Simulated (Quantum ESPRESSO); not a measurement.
## GdP: a ladder in the form of the Hubbard term

Two starts of GdP are run at each rung of the form of the Hubbard term.

Method: PBE with U = 7.5 eV on Gd f (atomic projectors); plane waves with SSSP 1.3 efficiency PBE potentials, no spin-orbit coupling (settings of the first rung), in Quantum ESPRESSO 7.5.

## Step 1: Starting point

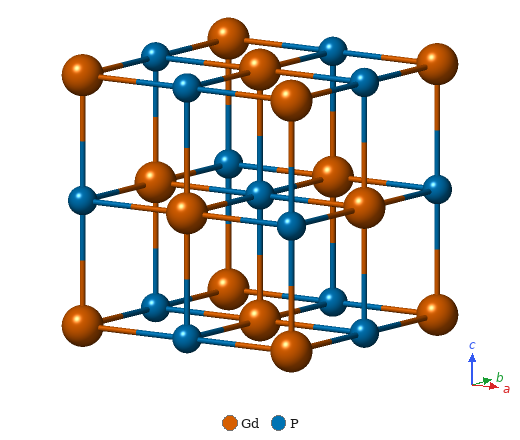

The starting structure, seen from a free direction (gadolinium orange, phosphorus blue). This picture shows the conventional cell, with its axes. Some periodic images of atoms are drawn too.

As a file:

```cif
data_structure
_symmetry_space_group_name_H-M 'Fm-3m'
_symmetry_Int_Tables_number 225
_cell_length_a 5.7399
_cell_length_b 5.7399
_cell_length_c 5.7399
_cell_angle_alpha 90.000
_cell_angle_beta 90.000
_cell_angle_gamma 90.000
_cell_volume 189.11
loop_
_atom_site_label
_atom_site_type_symbol
_atom_site_symmetry_multiplicity
_atom_site_Wyckoff_symbol
_atom_site_fract_x
_atom_site_fract_y
_atom_site_fract_z
_atom_site_occupancy
Gd1 Gd 4 a 0.00000 0.00000 0.00000 1
P1 P 4 b 0.50000 0.00000 0.00000 1
```

The cell comes from Materials Project 2023-11-01, a database of computed structures, and need not be the stable phase.

## Step 2: Rung 1, start ferro +

File pw.in:

```
&CONTROL
  calculation = 'scf'
  prefix = 'pwscf'
  outdir = './tmp'
  pseudo_dir = './pseudo'
  disk_io = 'nowf'
/
&SYSTEM
  ibrav = 0
  celldm(1) = 8
  nat = 2
  ntyp = 2
  ecutwfc = 50
  ecutrho = 400
  nbnd = 22
  occupations = 'smearing'
  smearing = 'fd'
  degauss = 0.00734986
  nspin = 2
  starting_magnetization(1) = 0.3889
  starting_magnetization(2) = 0
/
&ELECTRONS
  conv_thr = 2d-06
  electron_maxstep = 150
  mixing_beta = 0.3
  mixing_ndim = 4
/
ATOMIC_SPECIES
Gd    157.2500 Gd.paw.z_18.atompaw.wentzcovitch.v1.2.upf
P      30.9738 P.pbe-n-rrkjus_psl.1.0.0.UPF
CELL_PARAMETERS alat
   0.0000000000000    0.6779244883776    0.6779244883776
   0.6779244883776    0.0000000000000    0.6779244883776
   0.6779244883776    0.6779244883776    0.0000000000000
ATOMIC_POSITIONS crystal
Gd      0.0000000000    0.0000000000    0.0000000000
P       0.5000000000    0.5000000000    0.5000000000
K_POINTS automatic
8 8 8 0 0 0
HUBBARD {atomic}
U Gd-4f 7.5000
```

Run with:

```
$ OMP_NUM_THREADS=1 mpirun -n 2 pw.x -nk 2 -in pw.in > pw.out
```

Output:

```text
Program PWSCF v.7.5 starts

     file Gd.paw.z_18.atompaw.wentzcovitch.v1.2.upf: wavefunction(s)  6S 0P 5D 0D 4F 0F renormalized
     Message from routine setup:
     using ibrav=0 with symmetry is DISCOURAGED, use correct ibrav instead

     K-points division:     npool     =       2
     Subspace diagonalization in iterative solution of the eigenvalue problem:

     bravais-lattice index     =            0
     lattice parameter (alat)  =       8.0000  a.u.
     unit-cell volume          =     319.0391 (a.u.)^3
     number of atoms/cell      =            2
     number of atomic types    =            2
     number of electrons       =        23.00
     number of Kohn-Sham states=           22
     kinetic-energy cutoff     =      50.0000  Ry
     charge density cutoff     =     400.0000  Ry
     scf convergence threshold =      2.0E-06
     mixing beta               =       0.3000
     number of iterations used =            4  plain     mixing
     Exchange-correlation= PBE
                           (   1   4   3   4   0   0   0)
     Hubbard projectors: atomic
     Hubbard parameters of DFT+U (Dudarev formulation) in eV:
     U(Gd-4f) =  7.5000

     Internal variables: lda_plus_u =T, lda_plus_u_kind = 0

     Internal variables: orbital_resolved =F, hub_pot_fix =F, apply_U = F

     celldm(1)=   8.000000  celldm(2)=   0.000000  celldm(3)=   0.000000
     celldm(4)=   0.000000  celldm(5)=   0.000000  celldm(6)=   0.000000

     crystal axes: (cart. coord. in units of alat)
               a(1) = (   0.000000   0.677924   0.677924 )
               a(2) = (   0.677924   0.000000   0.677924 )
               a(3) = (   0.677924   0.677924   0.000000 )

     reciprocal axes: (cart. coord. in units 2 pi/alat)
               b(1) = ( -0.737545  0.737545  0.737545 )
               b(2) = (  0.737545 -0.737545  0.737545 )
               b(3) = (  0.737545  0.737545 -0.737545 )

     PseudoPot. # 1 for Gd read from file:
     Gd.paw.z_18.atompaw.wentzcovitch.v1.2.upf
     Pseudo is Projector augmented-wave + core cor, Zval = 18.0

     PseudoPot. # 2 for P  read from file:
     P.pbe-n-rrkjus_psl.1.0.0.UPF
     Pseudo is Ultrasoft + core correction, Zval =  5.0

     atomic species   valence    mass     pseudopotential
     Gd               18.00   157.25000     Gd( 1.00)
     P                 5.00    30.97380     P ( 1.00)

     Starting magnetic structure
     atomic species   magnetization
     Gd              0.389
     P               0.000

     48 Sym. Ops., with inversion, found

   Cartesian axes

     site n.     atom                  positions (alat units)
         1        Gd     tau(   1) = (   0.0000000   0.0000000   0.0000000  )
         2        P      tau(   2) = (   0.6779245   0.6779245   0.6779245  )

     number of k points=    29  Fermi-Dirac smearing, width (Ry)=  0.0073
                       cart. coord. in units 2pi/alat
        k(    1) = (   0.0000000   0.0000000   0.0000000), wk =   0.0019531
        k(    2) = (   0.0921932   0.0921932  -0.0921932), wk =   0.0156250
        k(    3) = (   0.1843863   0.1843863  -0.1843863), wk =   0.0156250
        k(    4) = (   0.2765795   0.2765795  -0.2765795), wk =   0.0156250
        k(    5) = (  -0.3687726  -0.3687726   0.3687726), wk =   0.0078125
        [... 24 further k-points ...]

     Dense  grid:    43215 G-vectors     FFT dimensions: (  50,  50,  50)

     Smooth grid:    15353 G-vectors     FFT dimensions: (  36,  36,  36)

     Generating pointlists ...
     new r_m :   0.2796 (alat units)  2.2372 (a.u.) for type    1
     new r_m :   0.2796 (alat units)  2.2372 (a.u.) for type    2

     Initial potential from superposition of free atoms

     starting charge      22.9947, renormalised to      23.0000

     STARTING HUBBARD OCCUPATIONS:

     =================== HUBBARD OCCUPATIONS ===================
     ------------------------ ATOM    1 ------------------------
     Tr[ns(  1)] (up, down, total) =   7.00000  0.00000  7.00000
     Atomic magnetic moment for atom   1 =   7.00000
     [... lines left out ...]
     Number of occupied Hubbard levels =    7.0000

     Atomic wfc used for Hubbard projectors are NOT orthogonalized

     Starting wfcs are   36 randomized atomic wfcs
     Checking if some PAW data can be deallocated...

     Self-consistent Calculation

     iteration #  1     ecut=    50.00 Ry     beta= 0.30
     Davidson diagonalization with overlap
     ethr =  1.00E-02,  avg # of iterations =  6.8

     =================== HUBBARD OCCUPATIONS ===================
     ------------------------ ATOM    1 ------------------------
     Tr[ns(  1)] (up, down, total) =   7.00735  0.02611  7.03346
     Atomic magnetic moment for atom   1 =   6.98123
     [... lines left out ...]
     Number of occupied Hubbard levels =    7.0335

     total energy              =    -698.11727142 Ry
     estimated scf accuracy    <       0.34833393 Ry

     total magnetization       =     7.04 Bohr mag/cell
     absolute magnetization    =     7.39 Bohr mag/cell

     iteration #  2     ecut=    50.00 Ry     beta= 0.30
     Davidson diagonalization with overlap
     ethr =  1.51E-03,  avg # of iterations =  1.8

     total energy              =    -698.23114608 Ry
     estimated scf accuracy    <       0.13131301 Ry

     total magnetization       =     7.06 Bohr mag/cell
     absolute magnetization    =     7.42 Bohr mag/cell

     [... further iterations left out ...]

     iteration #  6     ecut=    50.00 Ry     beta= 0.30
     Davidson diagonalization with overlap
     ethr =  6.68E-08,  avg # of iterations =  2.9

     total energy              =    -698.26894742 Ry
     estimated scf accuracy    <       0.00000390 Ry

     total magnetization       =     7.00 Bohr mag/cell
     absolute magnetization    =     7.25 Bohr mag/cell

     iteration #  7     ecut=    50.00 Ry     beta= 0.30
     Davidson diagonalization with overlap
     ethr =  1.69E-08,  avg # of iterations =  3.5

     Magnetic moment per site  (integrated on atomic sphere of radius R)
     atom   1 (R=0.280)  charge= 15.2703  magn=  7.0168
     atom   2 (R=0.280)  charge=  4.1487  magn= -0.1060

     End of self-consistent calculation

     =================== HUBBARD OCCUPATIONS ===================
     ------------------------ ATOM    1 ------------------------
     Tr[ns(  1)] (up, down, total) =   7.00994  0.02530  7.03523
     Atomic magnetic moment for atom   1 =   6.98464
     [... lines left out ...]
     Number of occupied Hubbard levels =    7.0352

     [... lines left out ...]
     the Fermi energy is    10.9981 ev

!    total energy              =    -698.26895811 Ry
     estimated scf accuracy    <       0.00000111 Ry
     smearing contrib. (-TS)   =      -0.00058398 Ry
     internal energy E=F+TS    =    -698.26837413 Ry

     The total energy is F=E-TS. E is the sum of the following terms:
     one-electron contribution =    -106.93284658 Ry
     hartree contribution      =      67.88239144 Ry
     xc contribution           =     -28.03701962 Ry
     ewald contribution        =    -165.60369314 Ry
     Hubbard energy            =       0.00419464 Ry
     one-center paw contrib.   =    -465.58140087 Ry

     total magnetization       =     7.00 Bohr mag/cell
     absolute magnetization    =     7.23 Bohr mag/cell

     convergence has been achieved in   7 iterations

=------------------------------------------------------------------------------=
   JOB DONE.
=------------------------------------------------------------------------------=
```

It took 17 s on 2 MPI ranks of AMD EPYC 9B45 (Zen 5), shared host; peak memory 0.59 GiB.

Spin moment in the atom's sphere by atom:

```csv
atom,spin moment in the atom's sphere (μB)
Gd1,7.02
P2,-0.11
```

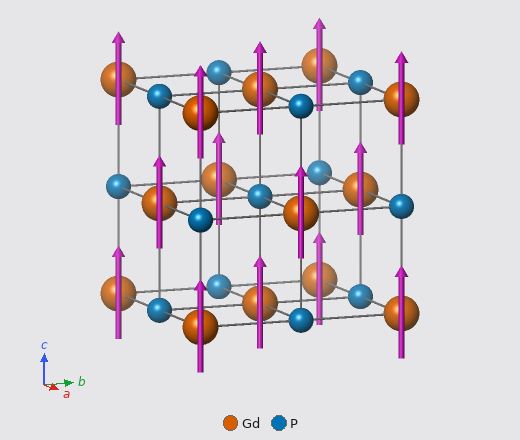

Spin moment in the atom's sphere as arrows, the longest 7.02 μB. Up and down stand for the sign. Arrows give size and sign along the axis of quantisation, drawn up and down the page. Some periodic images of atoms are drawn too.

Numbers from this step:

```
magnetization : 7.004 μB
final state   : ferromagnetic
```

## Step 3: Rung 1, start antiferro q=(0,0,1/2) +-

The wavevector q is in fractions of the reciprocal vectors of the crystal's primitive cell, as the cells of these inputs are built from it; moments change sign between cells as cos(2π q·R).

File pw.in:

```
&CONTROL
  calculation = 'scf'
  prefix = 'pwscf'
  outdir = './tmp'
  pseudo_dir = './pseudo'
  disk_io = 'nowf'
/
&SYSTEM
  ibrav = 0
  celldm(1) = 8
  nat = 4
  ntyp = 3
  ecutwfc = 50
  ecutrho = 400
  nbnd = 32
  occupations = 'smearing'
  smearing = 'fd'
  degauss = 0.00734986
  nspin = 2
  starting_magnetization(1) = 0.3889
  starting_magnetization(2) = -0.3889
  starting_magnetization(3) = 0
/
&ELECTRONS
  conv_thr = 4d-06
  electron_maxstep = 150
  mixing_beta = 0.3
  mixing_ndim = 4
/
ATOMIC_SPECIES
Gd1   157.2500 Gd.paw.z_18.atompaw.wentzcovitch.v1.2.upf
Gd2   157.2500 Gd.paw.z_18.atompaw.wentzcovitch.v1.2.upf
P      30.9738 P.pbe-n-rrkjus_psl.1.0.0.UPF
CELL_PARAMETERS alat
   0.0000000000000    0.6779244883776    0.6779244883776
   0.6779244883776    0.0000000000000    0.6779244883776
   1.3558489767552    1.3558489767552    0.0000000000000
ATOMIC_POSITIONS crystal
Gd1     0.0000000000    0.0000000000    0.0000000000
Gd2     0.0000000000    0.0000000000    0.5000000000
P       0.5000000000    0.5000000000    0.2500000000
P       0.5000000000    0.5000000000    0.7500000000
K_POINTS automatic
8 8 4 0 0 0
HUBBARD {atomic}
U Gd1-4f 7.5000
U Gd2-4f 7.5000
```

Output:

```text
     [... lines left out ...]
Program PWSCF v.7.5 starts
     [... lines left out ...]
     number of atoms/cell      =            4
     [... lines left out ...]
     number of electrons       =        46.00
     number of Kohn-Sham states=           32
     kinetic-energy cutoff     =      50.0000  Ry
     charge density cutoff     =     400.0000  Ry
     scf convergence threshold =      4.0E-06
     [... lines left out ...]
     12 Sym. Ops., with inversion, found
     [... lines left out ...]
     number of k points=    35  Fermi-Dirac smearing, width (Ry)=  0.0073
     [... lines left out ...]
     iteration #  8     ecut=    50.00 Ry     beta= 0.30
     [... lines left out ...]
     Magnetic moment per site  (integrated on atomic sphere of radius R)
     atom   1 (R=0.280)  charge= 15.2707  magn=  7.0395
     atom   2 (R=0.280)  charge= 15.2704  magn= -7.0395
     atom   3 (R=0.280)  charge=  4.1487  magn=  0.0000
     atom   4 (R=0.280)  charge=  4.1487  magn=  0.0000
     [... lines left out ...]
     Tr[ns(  1)] (up, down, total) =   7.01003  0.02374  7.03377
     [... lines left out ...]
     Tr[ns(  2)] (up, down, total) =   0.02373  7.01003  7.03376
     [... lines left out ...]
     the Fermi energy is    10.9897 ev
!    total energy              =   -1396.53877550 Ry
     estimated scf accuracy    <       0.00000303 Ry
     smearing contrib. (-TS)   =      -0.00106740 Ry
     [... lines left out ...]
     total magnetization       =    -0.00 Bohr mag/cell
     absolute magnetization    =    14.45 Bohr mag/cell
     convergence has been achieved in   8 iterations
```

Wall time 68 s (2 MPI ranks); peak memory 1 GiB; 2.3 min of CPU time.

Spin moment in the atom's sphere by atom:

```csv
atom,spin moment in the atom's sphere (μB)
Gd1,7.04
Gd2,-7.04
P3,0.00
P4,0.00
```

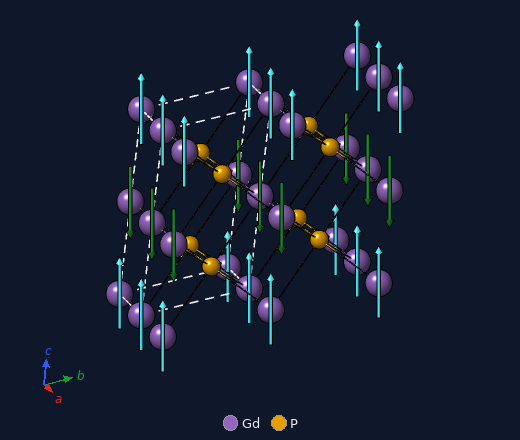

Spin moment in the atom's sphere as arrows, the longest 7.04 μB. Up and down stand for the sign. Arrows give size and sign along the axis of quantisation, drawn up and down the page. The two directions have two colours. Bonds to atoms that aren't drawn are left out. 2×2×1 cells are drawn. Some periodic images of atoms are drawn too.

Numbers from this step:

```yaml
magnetization: 0 μB
final_state: antiferromagnetic
```

## Step 4: Rung 2, start ferro +

File pw.in:

```
&CONTROL
  calculation = 'scf'
  prefix = 'pwscf'
  outdir = './tmp'
  pseudo_dir = './pseudo'
  disk_io = 'nowf'
/
&SYSTEM
  ibrav = 0
  celldm(1) = 8
  nat = 2
  ntyp = 2
  ecutwfc = 50
  ecutrho = 400
  nbnd = 22
  occupations = 'smearing'
  smearing = 'fd'
  degauss = 0.00734986
  nspin = 2
  starting_magnetization(1) = 0.3889
  starting_magnetization(2) = 0
/
&ELECTRONS
  conv_thr = 2d-06
  electron_maxstep = 150
  mixing_beta = 0.3
  mixing_ndim = 4
/
ATOMIC_SPECIES
Gd    157.2500 Gd.paw.z_18.atompaw.wentzcovitch.v1.2.upf
P      30.9738 P.pbe-n-rrkjus_psl.1.0.0.UPF
CELL_PARAMETERS alat
   0.0000000000000    0.6779244883776    0.6779244883776
   0.6779244883776    0.0000000000000    0.6779244883776
   0.6779244883776    0.6779244883776    0.0000000000000
ATOMIC_POSITIONS crystal
Gd      0.0000000000    0.0000000000    0.0000000000
P       0.5000000000    0.5000000000    0.5000000000
K_POINTS automatic
8 8 8 0 0 0
HUBBARD {norm-atomic}
U Gd-4f 7.5000
```

Output:

```text
     [... lines left out ...]
Program PWSCF v.7.5 starts
     [... lines left out ...]
     number of atoms/cell      =            2
     [... lines left out ...]
     number of electrons       =        23.00
     number of Kohn-Sham states=           22
     kinetic-energy cutoff     =      50.0000  Ry
     charge density cutoff     =     400.0000  Ry
     scf convergence threshold =      2.0E-06
     [... lines left out ...]
     48 Sym. Ops., with inversion, found
     [... lines left out ...]
     number of k points=    29  Fermi-Dirac smearing, width (Ry)=  0.0073
     [... lines left out ...]
     iteration #  7     ecut=    50.00 Ry     beta= 0.30
     [... lines left out ...]
     Magnetic moment per site  (integrated on atomic sphere of radius R)
     atom   1 (R=0.280)  charge= 15.2703  magn=  7.0167
     atom   2 (R=0.280)  charge=  4.1487  magn= -0.1060
     [... lines left out ...]
     Tr[ns(  1)] (up, down, total) =   6.99756  0.02530  7.02287
     [... lines left out ...]
     the Fermi energy is    10.9980 ev
!    total energy              =    -698.26555723 Ry
     estimated scf accuracy    <       0.00000113 Ry
     smearing contrib. (-TS)   =      -0.00058392 Ry
     [... lines left out ...]
     total magnetization       =     7.00 Bohr mag/cell
     absolute magnetization    =     7.23 Bohr mag/cell
     convergence has been achieved in   7 iterations
```

The job ended after 17 s (2 MPI ranks; peak memory 0.58 GiB).

Read from the output:

```
magnetization  : 7.004 μB
final state    : ferromagnetic
largest moment : 7.017 μB
```

## Step 5: Rung 2, start antiferro q=(0,0,1/2) +-

File pw.in:

```
&CONTROL
  calculation = 'scf'
  prefix = 'pwscf'
  outdir = './tmp'
  pseudo_dir = './pseudo'
  disk_io = 'nowf'
/
&SYSTEM
  ibrav = 0
  celldm(1) = 8
  nat = 4
  ntyp = 3
  ecutwfc = 50
  ecutrho = 400
  nbnd = 32
  occupations = 'smearing'
  smearing = 'fd'
  degauss = 0.00734986
  nspin = 2
  starting_magnetization(1) = 0.3889
  starting_magnetization(2) = -0.3889
  starting_magnetization(3) = 0
/
&ELECTRONS
  conv_thr = 4d-06
  electron_maxstep = 150
  mixing_beta = 0.3
  mixing_ndim = 4
/
ATOMIC_SPECIES
Gd1   157.2500 Gd.paw.z_18.atompaw.wentzcovitch.v1.2.upf
Gd2   157.2500 Gd.paw.z_18.atompaw.wentzcovitch.v1.2.upf
P      30.9738 P.pbe-n-rrkjus_psl.1.0.0.UPF
CELL_PARAMETERS alat
   0.0000000000000    0.6779244883776    0.6779244883776
   0.6779244883776    0.0000000000000    0.6779244883776
   1.3558489767552    1.3558489767552    0.0000000000000
ATOMIC_POSITIONS crystal
Gd1     0.0000000000    0.0000000000    0.0000000000
Gd2     0.0000000000    0.0000000000    0.5000000000
P       0.5000000000    0.5000000000    0.2500000000
P       0.5000000000    0.5000000000    0.7500000000
K_POINTS automatic
8 8 4 0 0 0
HUBBARD {norm-atomic}
U Gd1-4f 7.5000
U Gd2-4f 7.5000
```

Output:

```text
     [... lines left out ...]
Program PWSCF v.7.5 starts
     [... lines left out ...]
     number of atoms/cell      =            4
     [... lines left out ...]
     number of electrons       =        46.00
     number of Kohn-Sham states=           32
     kinetic-energy cutoff     =      50.0000  Ry
     charge density cutoff     =     400.0000  Ry
     scf convergence threshold =      4.0E-06
     [... lines left out ...]
     12 Sym. Ops., with inversion, found
     [... lines left out ...]
     number of k points=    35  Fermi-Dirac smearing, width (Ry)=  0.0073
     [... lines left out ...]
     iteration #  8     ecut=    50.00 Ry     beta= 0.30
     [... lines left out ...]
     Magnetic moment per site  (integrated on atomic sphere of radius R)
     atom   1 (R=0.280)  charge= 15.2707  magn=  7.0394
     atom   2 (R=0.280)  charge= 15.2704  magn= -7.0394
     atom   3 (R=0.280)  charge=  4.1487  magn=  0.0000
     atom   4 (R=0.280)  charge=  4.1487  magn=  0.0000
     [... lines left out ...]
     Tr[ns(  1)] (up, down, total) =   6.99765  0.02375  7.02140
     [... lines left out ...]
     Tr[ns(  2)] (up, down, total) =   0.02374  6.99765  7.02139
     [... lines left out ...]
     the Fermi energy is    10.9897 ev
!    total energy              =   -1396.53197221 Ry
     estimated scf accuracy    <       0.00000293 Ry
     smearing contrib. (-TS)   =      -0.00106744 Ry
     [... lines left out ...]
     total magnetization       =     0.00 Bohr mag/cell
     absolute magnetization    =    14.45 Bohr mag/cell
     convergence has been achieved in   8 iterations
```

It took 68 s on 2 MPI ranks; peak memory 1.2 GiB; 2.2 min of CPU time.

Read from the output:

```yaml
magnetization: 0 μB
final_state: antiferromagnetic
largest_moment: 7.039 μB
```

[end of part 1 of 2]

[Logs and program files are shortened in this print: banners, set-up blocks, solver, clock and traceback lines can be left out without a mark of their own.]

[Logs are printed without paths, hosts, clocks, repeated set-up lines and the standing remarks that a program may print on its own settings, such as how far it seeks lower states.]

[Hosts, paths, dates, database ids (printed as entryN), source tags and the programs' standing remarks are cut or masked in the printed files.]

[Where a cell is said to come from a database of computed structures, the database is the Materials Project.]
